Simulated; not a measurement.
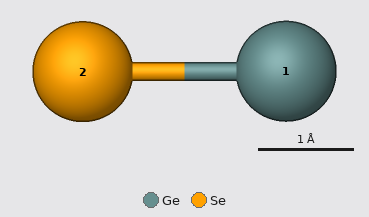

Fig. 1: The structure (ball-and-stick view, seen on its broad side; atoms are numbered from 1 in the order of the input). Sticks mark near contacts.

# Single-point calculation of GeSe

System: GeSe, SMILES [Ge-]#[Se+].
Method: RHF-CCSD(T), frozen core/def2-TZVPP.

The geometry comes from this level: PBE0-D4/def2-TZVP.

The input
```yaml
crystal:
  periodic: [false, false, false]
  atoms:
    - {symbol: Ge, position_ang: [0.000000, -0.000000, -0.002836]}
    - {symbol: Se, position_ang: [-0.000000, 0.000000, 2.137465]}
basis:
  gaussian: {orbitals: def2-TZVPP}
correlation: {method: ccsd_t}
output: {orbitals: {seedname: orbitals}}
```

Machine: 4 threads of Arm Neoverse V1, 23 GiB of memory available, shared host.

Command:
```bash
dft run in.yaml --threads 4 --pin off --events-out ev --progress --plain --max-ram 10444MiB
```

What the program printed
```
Functional definition: HF
  name "HF"
  cite "Fock, Z. Phys. 61, 126 (1930) doi:10.1007/BF01340294"
  parent pbe
  exchange = exact_x
  correlation = 0
651 factors; integrals over basis functions are off by at most 1.1e-3 eV
mean field evaluation 1: about -121776.3657 eV, gradient 1.7e1 eV
mean field evaluation 2: about -121776.4529 eV, gradient 1.8e1 eV
mean field evaluation 4: about -121777.7724 eV, gradient 2.0e0 eV
mean field evaluation 8: about -121777.7907 eV, gradient 2.2e-1 eV
mean field evaluation 16: about -121776.3657 eV, gradient 1.7e1 eV
mean field -121777.79095772 eV, -4475.2512737449 hartree, gradient 5.4e-6 eV, S^2 0.000000; 0 other end points of the search recorded, 0 dependent functions left out
18 core orbitals not correlated: weight in the atoms' cores, before any rotation towards them, 1.000 or more for the frozen orbitals, at most 0.000 for the correlated occupied ones
reference -121777.79095772 eV, -4475.2512737449 hartree; 15, 15 occupied and 63, 63 virtual orbitals, 651 factors
second order -13.19910124 eV of doubles, -0.00000000 eV of singles
cycle   1  -12.67292102 eV  change    5.3e-1 eV  update   1.2e-1
cycle   2  -13.11297800 eV  change   -4.4e-1 eV  update   4.1e-2
cycle   3  -13.22165433 eV  change   -1.1e-1 eV  update   2.5e-2
cycle   4  -13.19099705 eV  change    3.1e-2 eV  update   8.1e-3
cycle   5  -13.19201600 eV  change   -1.0e-3 eV  update   3.7e-3
cycle   6  -13.19286415 eV  change   -8.5e-4 eV  update   8.9e-4
cycle   7  -13.19237835 eV  change    4.9e-4 eV  update   2.4e-4
cycle   8  -13.19245319 eV  change   -7.5e-5 eV  update   6.6e-5
cycle   9  -13.19245061 eV  change    2.6e-6 eV  update   1.6e-5
perturbative correction -0.65663155 eV, -0.0241307643 hartree
Total energy: -121791.64003988 eV, -4475.7602181269 hartree
```

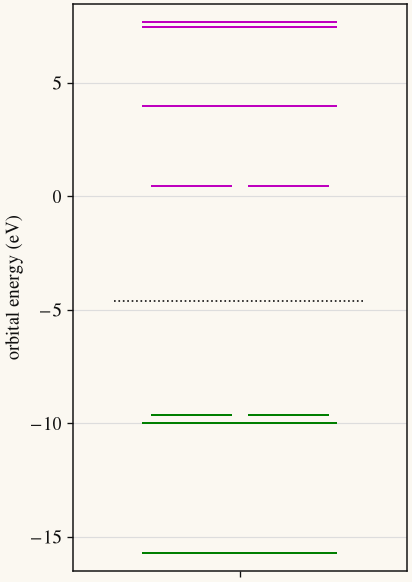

Fig. 2: Orbital energies near the frontier; the dotted line parts filled from empty levels, and levels within 0.02 eV of each other stand side by side. Highest filled −9.65 eV, lowest empty 0.44 eV, 10.09 eV apart.

Summary

```csv
quantity,value
outcome,converged
total energy,−121791.6400 eV
mean-field energy,−121777.7910 eV
CCSD correlation,−13.1925 eV
(T) correction,−0.6566 eV
T1 diagnostic,0.017
SCF solution under orbital rotations,stable
HOMO,−9.65 eV
LUMO,0.44 eV
wall time,2.2 s (CPU time 6.7 s)
peak memory,0.24 GiB
```
